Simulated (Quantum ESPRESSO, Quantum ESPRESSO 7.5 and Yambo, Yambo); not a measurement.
**How the form of the self-energy moves the gap of AlAs (F-43m)**

How much does the gap of AlAs (F-43m) depend on the approximation to the self-energy?

Main program and level: Quantum ESPRESSO 7.5 and Yambo 5.3.0; PBE and many-body steps on it, plane waves.

**What was measured.**

- Gap 3.018 eV: lowest direct gap at Gamma; earlier measurement quoted from literature, technique not stated; 300 K; bulk crystal (pure AlAs, literature value used as model input) (quoted in “Simultaneous Measurement of Mid-Infrared Refractive Indices in Thin-Film Heterostructures: Methodology and Results for GaAs/AlGaAs”, 2023, arxiv:2301.08293).

### Step 1. Starting point

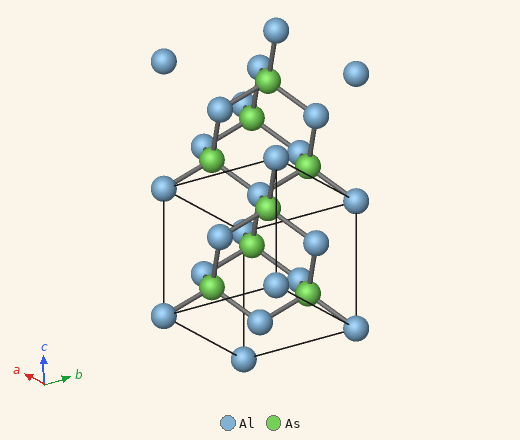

The cell as given, from a free direction (aluminium light blue, arsenic green). 1×1×2 cells are drawn. This picture shows the conventional cell, with its axes. Bonds to atoms that aren't drawn are left out. Some periodic images of atoms are drawn too.

Structure file:

```cif
data_structure
_symmetry_space_group_name_H-M 'P 1'
_symmetry_Int_Tables_number 1
_cell_length_a 4.0028
_cell_length_b 4.0028
_cell_length_c 4.0028
_cell_angle_alpha 60.000
_cell_angle_beta 60.000
_cell_angle_gamma 60.000
_cell_volume 45.35
loop_
_atom_site_label
_atom_site_type_symbol
_atom_site_fract_x
_atom_site_fract_y
_atom_site_fract_z
_atom_site_occupancy
Al1 Al 0.00000 0.00000 0.00000 1
As2 As 0.25000 0.25000 0.25000 1
```

The cell and positions come from the Crystallography Open Database and are kept as given unless a step says otherwise.

### Step 2. Empty states on the mesh, 4×4×4 mesh, 300 bands

This step: Quantum ESPRESSO 7.5; DFT, PBE, plane waves, norm-conserving pseudopotentials.

The sums over transitions need many empty states on a uniform mesh; this step solves for them.

pw.in

```
&control
  calculation = 'nscf'
  prefix = 'x'
  outdir = 'o'
  pseudo_dir = 'pseudo'
/
&system
  ibrav = 0
  nat = 2
  ntyp = 2
  ecutwfc = 76.0
  nbnd = 300
  force_symmorphic = .true.
/
&electrons
  conv_thr = 1e-9
  electron_maxstep = 80
  diago_full_acc = .true.
  diago_thr_init = 5e-6
/
ATOMIC_SPECIES
  Al 26.982 Al.upf
  As 74.922 As.upf
CELL_PARAMETERS angstrom
  0.0000000000 2.8304000000 2.8304000000
  2.8304000000 0.0000000000 2.8304000000
  2.8304000000 2.8304000000 -0.0000000000
ATOMIC_POSITIONS crystal
  Al 0.0000000000 0.0000000000 0.0000000000
  As 0.2500000000 0.2500000000 0.2500000000
K_POINTS automatic
  4 4 4 0 0 0
```

Run with:

```bash
$ OMP_NUM_THREADS=1 mpirun -n 4 pw.x -nk 4 -in pw.in > pw.out
```

The log of the run:

```text
Program PWSCF v.7.5 starts

     This program is part of the open-source Quantum ESPRESSO suite
     for quantum simulation of materials; please cite
         "P. Giannozzi et al., J. Phys.:Condens. Matter 21 395502 (2009);
         "P. Giannozzi et al., J. Phys.:Condens. Matter 29 465901 (2017);
         "P. Giannozzi et al., J. Chem. Phys. 152 154105 (2020);
     in publications or presentations arising from this work. More details at

     Atomic positions and unit cell read from directory:
     o/x.save/

     Message from routine setup:
[...]
69.8436  69.8436  71.2470  72.2975  73.3165  73.3165  74.9535  74.9535
     [... 26 further rows ...]
   194.5043 194.5043 194.6918 195.4889 196.0899 196.0934 196.0934 196.1021
   196.7523 196.7523 197.3911 197.4236

          k = 0.3536 0.0000 0.0000 (  3479 PWs)   bands (ev):

     [... further k-points ...]

     highest occupied, lowest unoccupied level (ev):     6.5055    7.9419

     XML data file, pseudopotentials, collected wavefunctions

=------------------------------------------------------------------------------=
   JOB DONE.
=------------------------------------------------------------------------------=
```

Elapsed: 28 s, on 4 MPI ranks of Arm Neoverse V1, shared host; peak memory 0.58 GiB.

Numbers from this step:

```
gap                                                           : 1.436 eV
k of the valence top                                          : 0, 0, 0
k of the conduction bottom                                    : 0, -0.5, -0.5
least direct gap                                              : 2.045 eV
k points computed                                             : 8
lowest point of the top converged band, above the valence top : 187.2229 eV
```

On this mesh the gap is 1.436 eV.

The density comes from a self-consistent run that is not shown.

### Step 3. Conversion and set-up

This step: Yambo 5.3.0; conversion and set-up on PBE, plane waves, norm-conserving pseudopotentials.

The states are converted to the many-body program's format and the q mesh is built.

Run with:

```bash
$ (cd o/x.save; p2y > p2y.log; mv SAVE ../..); yambo > setup.log
```

The log of the run:

```text
 Yambo, version 5.3.0

 [02] CORE Variables Setup
 =========================

  [02.01] Unit cells
  ==================

  Cell kind             :  FCC
  Atoms in the cell     :  Al  As
  number of Al atoms    :  1
  number of As atoms    :  1

  List of atomic masses
  Mass of Al    :  26.98200
  Mass of As    :  74.92200

  List of atomic coordinates    : [cc]
  Al1       :  0.000000  0.000000  0.000000  order 1
  As1       :  2.674340  2.674340  2.674340  order 2

  Alat factors          :  5.348681  5.348681  5.348681 [a.u.]
  Direct lattice volume :  306.0343 [a.u.]
[...]
==========================================

 IBZ Q-points                                      :   8
 BZ  Q-points                                      :   64

 K/Q-points units:
 rlu = crystal or reduced units; cc = cartesian coordinates; iku = interal k-units

 Q [1]          [rlu]:  0.000000  0.000000  0.000000
 Q [2]          [rlu]:  0.81056E-17  0.81056E-17  0.25000
 Q [3]          [rlu]: -0.16211E-16 -0.16211E-16 -0.50000
[...]
Q [7]          [rlu]:  0.19445E-16 -0.50000     -0.50000
 Q [8]          [rlu]:  0.250000 -0.500000 -0.250000

  [03.01] X indexes
  =================

   [03.01.01] Sigma indexes
   ========================

 [06] Game Over & Game summary
```

### Step 4. G0W0, Godby-Needs plasmon pole

G0W0 replaces the xc potential by the self-energy, built once from these orbitals. Only a window of levels is corrected, while the sums run over the empty bands that the input names.

This step: G0W0 on PBE, plane waves, norm-conserving pseudopotentials.

gw2.in

```
HF_and_locXC
gw0
dyson
ppa
em1d
rim_cut
RandQpts= 1000000
RandGvec= 1 RL
EXXRLvcs= 76 Ry
VXCRLvcs= 304 Ry
Chimod= "HARTREE"
% BndsRnXp
 1 | 127 |
%
NGsBlkXp= 10.5 Ry
% LongDrXp
 1 | 1 | 1 |
%
% GbndRnge
 1 | 127 |
%
DysSolver= "n"
ExtendOut
PPAPntXp= 27.21138 eV
% QPkrange
 1 | 1 | 8 | 11 |
 7 | 7 | 8 | 11 |
%
```

Run with:

```bash
$ OMP_NUM_THREADS=1 mpirun -n 4 yambo -F gw2.in -J gw2 -C gw2 > gw2.log
```

The log of the run:

```text
 Yambo, version 5.3.0

 [02] CORE Variables Setup
 =========================

  [... cell, symmetries and grids as in the set-up ...]

  [02.05] Energies & Occupations
  ==============================

  [X] === General ===
  [X] Electronic Temperature                        :  0.000000  0.000000 [eV K]
  [X] Bosonic    Temperature                        :  0.000000  0.000000 [eV K]
  [X] Finite Temperature mode                       : no
  [X] El. density                                   :  0.39692E+24 [cm-3]
  [X] Fermi Level                                   :  6.505537 [eV]

  [X] === Gaps and Widths ===
  [X] Conduction Band Min                           :  1.436385 [eV]
  [X] Valence Band Max                              :  0.000000 [eV]
  [X] Filled Bands                                  :   9
  [X] Empty Bands                                   :   10  300
  [X] Direct Gap                                    :  2.044983 [eV]
  [X] Direct Gap localized at k                     :  1
  [X] Indirect Gap                                  :  1.436385 [eV]
  [X] Indirect Gap between kpts                     :   1   7
  [X] Last valence band width                       :  2.822646 [eV]
  [X] 1st conduction band width                     :  2.893489 [eV]

 [03] Transferred momenta grid and indexing
 ==========================================

 IBZ Q-points                                      :   8
 BZ  Q-points                                      :   64

 K/Q-points units:
 rlu = crystal or reduced units; cc = cartesian coordinates; iku = interal k-units

 Q [1]          [rlu]:  0.000000  0.000000  0.000000
 Q [2]          [rlu]:  0.81056E-17  0.81056E-17  0.25000
 Q [3]          [rlu]: -0.16211E-16 -0.16211E-16 -0.50000
 Q [4]          [rlu]: -0.97223E-17  0.25000      0.25000
 Q [5]          [rlu]:  0.15221E-16  0.25000      0.50000
 Q [6]          [rlu]: -0.71722E-16  0.25000     -0.25000
 Q [7]          [rlu]:  0.19445E-16 -0.50000     -0.50000
 Q [8]          [rlu]:  0.250000 -0.500000 -0.250000

 [04] Coloumb potential Random Integration (RIM)
 ===============================================

  [04.01] RIM initialization
  ==========================

  * Diagonal components only detected *

  8 x (sBL volume)        :  0.101316 [a.u.]
  sBZ random points       :  1000000
  Points outside the sBZ  :   7968281
  RL volume               :  0.810531 [a.u.]
  Integrated volume       :  0.813757 [a.u.]

  [04.02] RIM integrals
  =====================

  Gamma point sphere radius             :  0.084562 [a.u.]
  Points outside the sphere             :   800476
  [Int_sBZ(q=0) 1/q^2]*(Vol_sBZ)^(-1/3) =:  7.776341
                                 should be <:  7.795600

  Summary of Coulomb integrals for non-metallic bands |Q|[au] RIM/Bare

  Q [1] 0.100000E-4 0.997530 * Q [2] 0.254334 1.068862
  Q [4] 0.293679 1.067204 * Q [6] 0.415325 1.029264
  Q [5] 0.487012 1.022872 * Q [3] 0.508667 1.020326
  Q [7] 0.587358 1.017560 * Q [8] 0.656687 1.014592

 [WARNING] [Xp] User bands 1-127 break level degeneracy

 [05] Dipoles
 ============

  [05.01] Setup: observables and procedures
  =========================================

 [06] Dynamic Dielectric Matrix (PPA)
 ====================================

 [WR./gw2//ndb.pp]---------------------------------------------------------------
  Brillouin Zone Q/K grids (IBZ/BZ)                :    8   64    8   64
  RL vectors                                       :   4279 [WF]
  Coulomb cutoff potential                         : none
  Electronic Temperature                           :  0.000000 [K]
  Bosonic    Temperature                           :  0.000000 [K]
  PPA    diel. fun.  energies                      : Perdew, Burke & Ernzerhof(X)+Perdew, Burke & Ernzerhof(C)
  wavefunctions                                    : Perdew, Burke & Ernzerhof(X)+Perdew, Burke & Ernzerhof(C)
  Global Gauge                                     : length
  X matrix size                                    :  181
  X band range                                     :    1  127
  X e/h energy range                               : -1.000000 -1.000000 [eV]
  X Time ordering                                  : R
  X Hxc Kernel                                     : HARTREE
  X Drude frequency                                :  0.000000  0.000000
  X poles                                          :  100.0000 [o/o]
  RL vectors in the sum                            :   4279
  [r,Vnl] included                                 : yes
  Field direction                                  :  0.577350E-5  0.577350E-5  0.577350E-5
  BZ energy Double Grid                            : no
  BZ energy DbGd points                            : 0
  BZ Q point size factor                           : -1.000000
  X Optical Averaged directions                    : none

 [07] Local Exchange-Correlation + Non-Local Fock
 ================================================

 [VXC] Plane waves :  27317
 [EXS] Plane waves :   3527

 QP @ state[ 1 ] K range:  1  1
 QP @ state[ 1 ] b range:   8  11
 QP @ state[ 2 ] K range:   7   7
 QP @ state[ 2 ] b range:   8  11

 [xc] Functional : Perdew, Burke & Ernzerhof(X)+Perdew, Burke & Ernzerhof(C)
 [xc] LIBXC used to calculate xc functional
  PP Number of Atomic Species                      :  2
  NLCC RL compoments                               :  27317
  PP Number of Atomic Species                      :  2
  NLCC RL compoments                               :  27317

 [xc] E_xc :  -11.78303 [Ha]
      E_xc :  -23.56606 [Ry]

  Local XC kind (lXC) : Perdew, Burke & Ernzerhof(X)+Perdew, Burke & Ernzerhof(C)
  Non-Local XC kind (nlXC) : Hartree-Fock

  Corrections @ K [1] :  [eV]
 <8|nlXC|8> = -15.18115  0.56578E-17 <8|lXC|8> = -12.47958 -0.18882E-15
 <9|nlXC|9> = -15.18119  0.85597E-17 <9|lXC|9> = -12.47958 -0.18882E-15
 <10|nlXC|10> = -7.646070  0.62677E-17 <10|lXC|10> = -11.50547  0.11801E-16
 <11|nlXC|11> = -4.905971 -0.46906E-17 <11|lXC|11> = -9.416382  0.94408E-16

  Corrections @ K [7] :  [eV]
 <8|nlXC|8> = -14.54787  0.12815E-16 <8|lXC|8> = -11.21427  0.47204E-16
 <9|nlXC|9> = -14.54786 -0.44628E-18 <9|lXC|9> = -11.21427 -0.23602E-16
 <10|nlXC|10> = -4.643998 -0.94592E-18 <10|lXC|10> = -8.298672  0.17702E-16
 <11|nlXC|11> = -5.133939 -0.87347E-18 <11|lXC|11> = -8.962423 -0.70806E-16

 [08] Dyson equation: Newton solver
 ==================================

  [08.01] G0W0 (W PPA)
  ====================

  [  GW  ] Bands range     :    1  127
  [GW/PPA] G damping       :  0.100000 [eV]

  QP @ state[ 1 ] K range:  1  1
  QP @ state[ 1 ] b range:   8  11
  QP @ state[ 2 ] K range:   7   7
  QP @ state[ 2 ] b range:   8  11

   Sc/G bands                                       :    1  127
   Sc/G damping                                     :  0.100000 ev
   Sc bands terminator                              : no
   Sx RL components                                 :   3527

   QP @ state[ 1 ] K range                          :  1  1
   QP @ state[ 1 ] b range                          :   8  11
   QP @ state[ 2 ] K range                          :   7   7
   QP @ state[ 2 ] b range                          :   8  11
   GF energies kind                                 : Perdew, Burke & Ernzerhof(X)+Perdew, Burke & Ernzerhof(C)
   GF WF`s kind                                     : Perdew, Burke & Ernzerhof(X)+Perdew, Burke & Ernzerhof(C)
   Xs energies kind                                 : Perdew, Burke & Ernzerhof(X)+Perdew, Burke & Ernzerhof(C)
   Xs WF`s kind                                     : Perdew, Burke & Ernzerhof(X)+Perdew, Burke & Ernzerhof(C)

 [11] Game Over & Game summary
```

Numbers from this step:

| Item | Value |
| --- | --- |
| G0W0 gap on the points computed | 2.502 eV |
| starting gap on the mesh | 1.436 eV |
| k of the valence top | 0, 0, 0 |
| k of the conduction bottom | 0, -0.5, -0.5 |
| least direct G0W0 gap on the computed points | 3.130 eV |
| Z at the valence top | 0.7880 |
| Z at the conduction bottom | 0.8050 |

The gap on the mesh goes from 1.44 eV to 2.50 eV, a correction of +1.07 eV.

(Part 1 of 2 ends here.)

[Paths, hosts, dates, memory and timing lines, banners, echoed tables and standing remarks are left out of the program output.]

[Logs are printed without paths, hosts, clocks, repeated set-up lines and the standing remarks that a program may print on its own settings, such as how far it seeks lower states.]

[Runs of the session that timed out or met a known fault of the program may be left out.]

[Hosts, paths, dates, database ids (printed as entryN), source tags and the programs' standing remarks are cut or masked in the printed files.]
